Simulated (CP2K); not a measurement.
# revPBE-D3(BJ)/TZV2P-MOLOPT-PBE-GTH (core potential) run of CHFO (SMILES O=CF)

Aim: the vertical ionisation energy of CHFO at revPBE-D3(BJ)/TZV2P-MOLOPT-PBE-GTH (core potential), from 2 runs. 

The results are computed with CP2K 2026.2.

2 further runs of the same task are left out: 2 set aside as unsound or not needed.

**What was measured.**

NIST CCCBDB quotes, for the gas: dipole moment 2.02 D.

The results are compared with them further down.

## Step 1: The structure to begin with

CHFO has 4 atoms, charge 0, and is taken as a singlet. As SMILES, `O=CF`. The shape is that of a PBE0-D4/def2-TZVP optimisation.

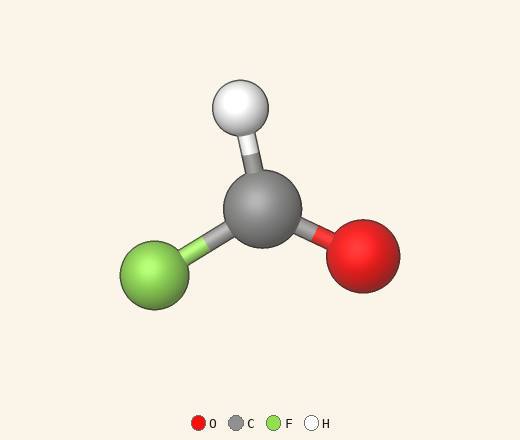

Viewed from a chosen angle; oxygen red, carbon grey, fluorine green, hydrogen white.

## Step 2: A single-point energy at revPBE-D3(BJ)/TZV2P-MOLOPT-PBE-GTH (core potential)

File gas.inp:

```
&GLOBAL
 PROJECT gas
 RUN_TYPE ENERGY
 PRINT_LEVEL MEDIUM
&END GLOBAL

&FORCE_EVAL
 METHOD QS
 &DFT
  BASIS_SET_FILE_NAME BASIS_MOLOPT_UZH
  POTENTIAL_FILE_NAME POTENTIAL_UZH
  &QS
   METHOD GPW
   EPS_DEFAULT 1.0E-10
  &END QS
  # real-space grids
  &MGRID
   CUTOFF 400
   REL_CUTOFF 50
   NGRIDS 4
  &END MGRID
  # isolated system
  &POISSON
   PERIODIC NONE
   POISSON_SOLVER MULTIPOLE
  &END POISSON
  &SCF
   SCF_GUESS ATOMIC
   EPS_SCF 1.0E-06
   MAX_SCF 80
   ADDED_MOS 5
   &DIAGONALIZATION
    ALGORITHM STANDARD
   &END DIAGONALIZATION
   &MIXING
    METHOD PULAY_MIXING
    ALPHA 0.2
    NBUFFER 8
   &END MIXING
  &END SCF
  # exchange and correlation
  &XC
   &XC_FUNCTIONAL
    &PBE
     PARAMETRIZATION REVPBE
    &END PBE
   &END XC_FUNCTIONAL
   &VDW_POTENTIAL
    POTENTIAL_TYPE PAIR_POTENTIAL
    &PAIR_POTENTIAL
     TYPE DFTD3(BJ)
     PARAMETER_FILE_NAME dftd3.dat
     REFERENCE_FUNCTIONAL revPBE
     R_CUTOFF 15
    &END PAIR_POTENTIAL
   &END VDW_POTENTIAL
  &END XC
  &PRINT
   &MOMENTS
    PERIODIC F
    REFERENCE COM
    MAX_MOMENT 1
   &END MOMENTS
   &MO ON
    ENERGIES T
    OCCUPATION_NUMBERS T
    NDIGITS 6
    &EACH
     QS_SCF 0
    &END EACH
    ADD_LAST NUMERIC
   &END MO
   &HIRSHFELD OFF
   &END HIRSHFELD
  &END PRINT
 &END DFT
 &SUBSYS
  # box in angstrom
  &CELL
   ABC 8.5 8.9 8.5
   PERIODIC NONE
  &END CELL
  &COORD
   O      3.512730     4.785525     4.997645
   C      4.355670     4.651865     4.191525
   F      4.987270     3.492535     3.988085
   H      4.752610     5.407465     3.502355
  &END COORD
  &KIND O
   BASIS_SET TZV2P-MOLOPT-PBE-GTH-q6
   POTENTIAL GTH-PBE-q6
  &END KIND
  &KIND C
   BASIS_SET TZV2P-MOLOPT-PBE-GTH-q4
   POTENTIAL GTH-PBE-q4
  &END KIND
  &KIND F
   BASIS_SET TZV2P-MOLOPT-PBE-GTH-q7
   POTENTIAL GTH-PBE-q7
  &END KIND
  &KIND H
   BASIS_SET TZV2P-MOLOPT-PBE-GTH-q1
   POTENTIAL GTH-PBE-q1
  &END KIND
 &END SUBSYS
&END FORCE_EVAL
```

Launch:

```bash
$ OMP_NUM_THREADS=1 cp2k.psmp -i gas.inp -o gas.out
```

Standard output:

```text
CP2K| version string:                                       CP2K version 2026.2
 CP2K| Input file name                                                   gas.inp

 GLOBAL| Basis set file name                                    BASIS_MOLOPT_UZH
 GLOBAL| Potential file name                                       POTENTIAL_UZH
 GLOBAL| Coordinate file name                                      __STD_INPUT__
 GLOBAL| Method name                                                        CP2K
 GLOBAL| Project name                                                        gas
 GLOBAL| Run type                                                         ENERGY
 GLOBAL| FFT library                                                       FFTW3
 GLOBAL| Diagonalization library                                       ScaLAPACK
 GLOBAL| Global print level                                               MEDIUM
 GLOBAL| Total number of message passing processes                             1
 GLOBAL| Number of threads for this process                                    1
 GLOBAL| CPU model name                                                  UNKNOWN

 CELL| Volume [angstrom^3]:                                           643.025000
 CELL| Vector a [angstrom]:       8.500     0.000     0.000   |a| =     8.500000
 CELL| Vector b [angstrom]:       0.000     8.900     0.000   |b| =     8.900000
 CELL| Vector c [angstrom]:       0.000     0.000     8.500   |c| =     8.500000
 CELL| Angle (b,c), alpha [degree]:                                    90.000000
 CELL| Angle (a,c), beta  [degree]:                                    90.000000
 CELL| Angle (a,b), gamma [degree]:                                    90.000000
 CELL| Numerically orthorhombic:                                             YES
 CELL| Periodicity                                                          NONE

 GENERATE|  Preliminary Number of Bonds generated:                             0
 GENERATE|  Achieved consistency in connectivity generation.

 PW_GRID| Information for grid number                                          1
 PW_GRID| Cutoff [a.u.]                                                     40.2
 PW_GRID| spherical cutoff:                                                   NO
 PW_GRID|   Bounds   1              0      49                Points:          50
 PW_GRID|   Bounds   2              0      49                Points:          50
 PW_GRID|   Bounds   3              0      49                Points:          50
 PW_GRID| Volume element (a.u.^3)  0.3471E-01     Volume (a.u.^3)      4339.3478
 PW_GRID| Grid span                                                    HALFSPACE

 DFT| Spin restricted Kohn-Sham (RKS) calculation                            RKS
 DFT| Multiplicity                                                             1
 DFT| Number of spin states                                                    1
 DFT| Charge                                                                   0
 DFT| Self-interaction correction (SIC)                                       NO
 DFT| Cutoffs: density                                              1.000000E-10
 DFT|          gradient                                             1.000000E-10
 DFT|          tau                                                  1.000000E-10
 DFT|          cutoff_smoothing_range                               0.000000E+00
 DFT| XC density smoothing                                                  NONE
 DFT| XC derivatives                                                          PW

 FUNCTIONAL| PBE:

 vdW POTENTIAL|                                                   Pair Potential
 vdW POTENTIAL|          DFT-D3 (Version 3.1)
 vdW POTENTIAL|          Potential Form: S. Grimme et al, JCP 132: 154104 (2010)
 vdW POTENTIAL|          BJ Damping: S. Grimme et al, JCC 32: 1456 (2011)
 vdW POTENTIAL|          Cutoff Radius [Bohr]:                             28.35
 vdW POTENTIAL|          s6 Scaling Factor:                               1.0000
 vdW POTENTIAL|          a1 Damping Factor:                               0.5238
 vdW POTENTIAL|          s8 Scaling Factor:                               2.3550
 vdW POTENTIAL|          a2 Damping Factor:                               3.5016
 vdW POTENTIAL|          Cutoff for CN calculation:                   0.1000E-05

 QS| Method:                                                                 GPW
 QS| Density plane wave grid type                        NON-SPHERICAL FULLSPACE
 QS| Number of grid levels:                                                    4
 QS| Density cutoff [a.u.]:                                                200.0
 QS| Multi grid cutoff [a.u.]: 1) grid level                               200.0
 QS|                           2) grid level                                66.7
 QS|                           3) grid level                                22.2
 QS|                           4) grid level                                 7.4
 QS| Grid level progression factor:                                          3.0
 QS| Relative density cutoff [a.u.]:                                        25.0
 QS| Interaction thresholds: eps_pgf_orb:                                1.0E-05
 QS|                         eps_filter_matrix:                          0.0E+00
 QS|                         eps_core_charge:                            1.0E-12
 QS|                         eps_rho_gspace:                             1.0E-10
 QS|                         eps_rho_rspace:                             1.0E-10
 QS|                         eps_gvg_rspace:                             1.0E-05
 QS|                         eps_ppl:                                    1.0E-02
[... 183 lines left out ...]
                  Iteration          Convergence                     Energy [au]
[... 9 lines left out ...]
                                        Band Energy ::           -3.002138986161
[... 1 line left out ...]
                                   Potential Energy ::          -27.419211473059
[... 2 lines left out ...]
                                          XC Energy ::           -3.153998435018
[... 1 line left out ...]
                       Total Pseudopotential Energy ::          -37.934831757086
[... 1 line left out ...]
                    Nonlocal Pseudopotential Energy ::            1.308756141743
[... 29 lines left out ...]
 Energy components [Hartree]           Total Energy ::           -5.282044589276
[... 1 line left out ...]
                                     Kinetic Energy ::            3.394620915655
[... 2 lines left out ...]
                                        Core Energy ::           -8.294411848339
[... 1 line left out ...]
                                     Coulomb Energy ::            4.390815230518
[... 1 line left out ...]
                       Local Pseudopotential Energy ::          -12.387857835263
[... 22 lines left out ...]
                  Iteration          Convergence                     Energy [au]
[... 9 lines left out ...]
                                        Band Energy ::           -4.156437176315
[... 1 line left out ...]
                                   Potential Energy ::          -42.735359004990
[... 2 lines left out ...]
                                          XC Energy ::           -4.362239295788
[... 1 line left out ...]
                       Total Pseudopotential Energy ::          -59.552953845001
[... 1 line left out ...]
                    Nonlocal Pseudopotential Energy ::            1.703580796162
[... 27 lines left out ...]
 Energy components [Hartree]           Total Energy ::           -0.424114007691
[... 1 line left out ...]
                                     Kinetic Energy ::            0.462903625467
[... 2 lines left out ...]
                                        Core Energy ::           -0.479182004469
[... 1 line left out ...]
                                     Coulomb Energy ::            0.299515837225
[... 1 line left out ...]
                       Local Pseudopotential Energy ::           -0.960851778720
[... 21 lines left out ...]
  Step     Update method      Time    Convergence         Total energy    Change
[... 3 lines left out ...]
  Decoupling Energy:                                               0.0000131703
[... 3 lines left out ...]
  Decoupling Energy:                                               0.0002168070
[... 3 lines left out ...]
  Decoupling Energy:                                               0.0002508201
[... 3 lines left out ...]
  Decoupling Energy:                                               0.0002796715
[... 3 lines left out ...]
  Decoupling Energy:                                               0.0002864607
[... 3 lines left out ...]
  Decoupling Energy:                                               0.0002867825
[... 3 lines left out ...]
  Decoupling Energy:                                               0.0002867845
[... 3 lines left out ...]
  Decoupling Energy:                                               0.0002867849
[... 2 lines left out ...]
  *** SCF run converged in    16 steps ***

  Electronic density on regular grids:        -18.0000000678       -0.0000000678
  Core density on regular grids:               17.9999999994       -0.0000000006
  Total charge density on r-space grids:       -0.0000000684
  Total charge density g-space grids:          -0.0000000684

  Overlap energy of the core charge distribution:               0.00000143828587
  Self energy of the core charge distribution:               -120.63296659744886
  Core Hamiltonian energy:                                     34.69093102964507
  Hartree energy:                                              49.63522576831267
  Exchange-correlation energy:                                -10.28604997024005
  Dispersion energy:                                           -0.00341021145226

  Total energy:                                               -46.59626854289755

 MO| EIGENVALUES AND OCCUPATION NUMBERS
 MO|
 MO|  Index      Eigenvalue [a.u.]        Eigenvalue [eV]             Occupation
 MO|      1              -1.169240             -31.816644               2.000000
 MO|      2              -1.011462             -27.523270               2.000000
 MO|      3              -0.604992             -16.462657               2.000000
[... 10 lines of this table left out ...]
 MO|     14               0.146813               3.994996               0.000000
 MO| Sum:                                                              18.000000
 MO| E(Fermi):           -0.284660 a.u.         -7.745995 eV
 MO| Band gap:            0.208224 a.u.          5.666074 eV

 !-----------------------------------------------------------------------------!
                     Mulliken Population Analysis

 #  Atom  Element  Kind  Atomic population                           Net charge
       1     O        1          6.468506                             -0.468506
       2     C        2          3.333401                              0.666599
       3     F        3          7.206941                             -0.206941
       4     H        4          0.991152                              0.008848
 # Total charge                             18.000000                 -0.000000

 !-----------------------------------------------------------------------------!

 ELECTRIC/MAGNETIC MOMENTS
  Reference Point [Bohr]              8.18824165      8.03805758      8.24897362
  Charges
    Electronic=    -18.00000000    Core=    18.00000000    Total=    -0.00000000
  Dipoles are based on the traditional operator.
  Dipole moment [Debye]
    X=  0.1022461E+01 Y=  0.9241372E+00 Z= -0.1388794E+01  Total=      1.9565800

 ENERGY| Total FORCE_EVAL ( QS ) energy [hartree]            -46.596268542897555

 MEMORY| Estimated peak process memory [MiB]                                 950

 -------------------------------------------------------------------------------
 ----                             MULTIGRID INFO                            ----
 -------------------------------------------------------------------------------
 count for grid        1:          63517          cutoff [a.u.]          200.00
 count for grid        2:          27265          cutoff [a.u.]           66.67
 count for grid        3:          15324          cutoff [a.u.]           22.22
 count for grid        4:           3694          cutoff [a.u.]            7.41
 total gridlevel count  :         109800

 -------------------------------------------------------------------------------
 -                                                                             -
 -                                T I M I N G                                  -
 -                                                                             -
 -------------------------------------------------------------------------------
 SUBROUTINE                       CALLS  ASD         SELF TIME        TOTAL TIME
                                MAXIMUM       AVERAGE  MAXIMUM  AVERAGE  MAXIMUM
 CP2K                                 1  1.0    0.085    0.085   13.593   13.593
 qs_energies                          1  2.0    0.000    0.000   13.114   13.114
 scf_env_do_scf                       1  3.0    0.000    0.000   12.804   12.804
 scf_env_do_scf_inner_loop           16  4.0    0.001    0.001   12.804   12.804
 qs_ks_update_qs_env                 16  5.0    0.000    0.000   10.222   10.222
 rebuild_ks_matrix                   16  6.0    0.000    0.000   10.221   10.221
 qs_ks_build_kohn_sham_matrix        16  7.0    0.002    0.002   10.221   10.221
 qs_vxc_create                       16  8.0    0.000    0.000    8.144    8.144
 xc_vxc_pw_create                    16  9.0    0.094    0.094    8.143    8.143
 fft_wrap_pw1pw2                    293 10.1    0.004    0.004    6.469    6.469
 fft_wrap_pw1pw2_200                194 11.4    0.045    0.045    6.274    6.274
 xc_rho_set_and_dset_create          16 10.0    0.064    0.064    5.477    5.477
 fft3d_s                            294 12.0    4.054    4.054    4.064    4.064
 xc_functional_eval                  16 11.0    0.000    0.000    3.953    3.953
 pbe_lda_eval                        16 12.0    3.953    3.953    3.953    3.953
 -------------------------------------------------------------------------------

 -------------------------------------------------------------------------------
```

Run time: 14 s. Hardware: 1 thread of Arm Neoverse V1, shared host; peak memory 0.93 GiB.

(Continued in part 2 of 2.)
